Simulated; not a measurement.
# Mn₃GaC: zone-centre modes as displacements

Mn₃GaC in the cubic space group Pm3̄m; a = 3.761 Å. The arrows show how the atoms move in two of the vibrations at the zone centre; half a period later all arrows turn round. Modes computed with PBEsol by linear response (a plane-wave cutoff of 420 eV and 12 × 12 × 12 k-points), at the computed lattice constants.

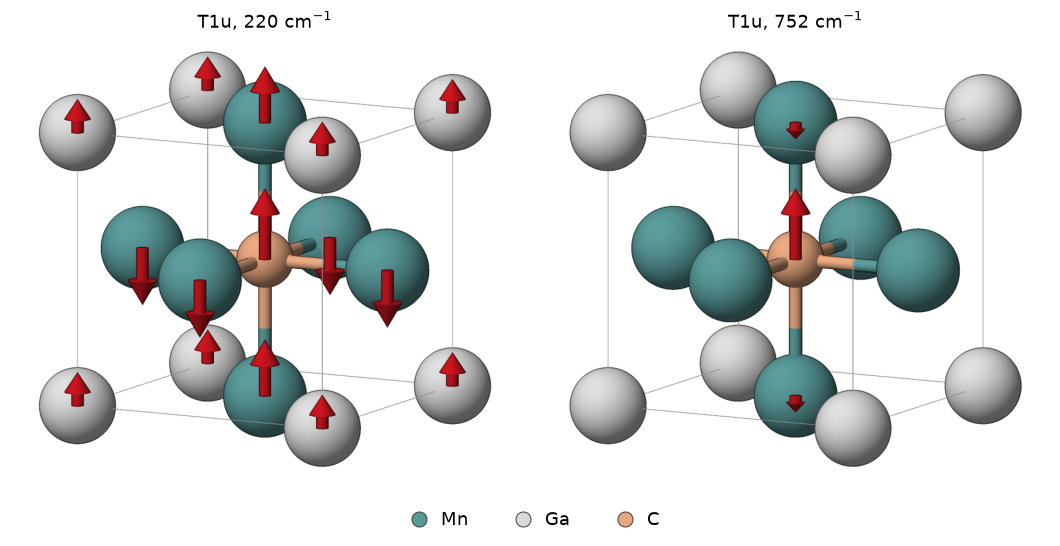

The T1u mode at 220 cm⁻¹ is threefold, so the motion can also point elsewhere; in it Mn has 79 % of the kinetic energy. The T1u mode at 752 cm⁻¹ is threefold, so the motion can also point elsewhere; in it the Ga atom stays at rest and the Mn atoms and the C atom move.

The run is spin-polarised and ferromagnetic; other magnetic orders weren't compared here.

The run (DFPT phonons, PBEsol, spin-polarised, Mn3GaC, 5 atoms, k-mesh 12×12×12, cutoff 420 eV) took 4 min on 4 threads of Arm Neoverse V1, shared host.
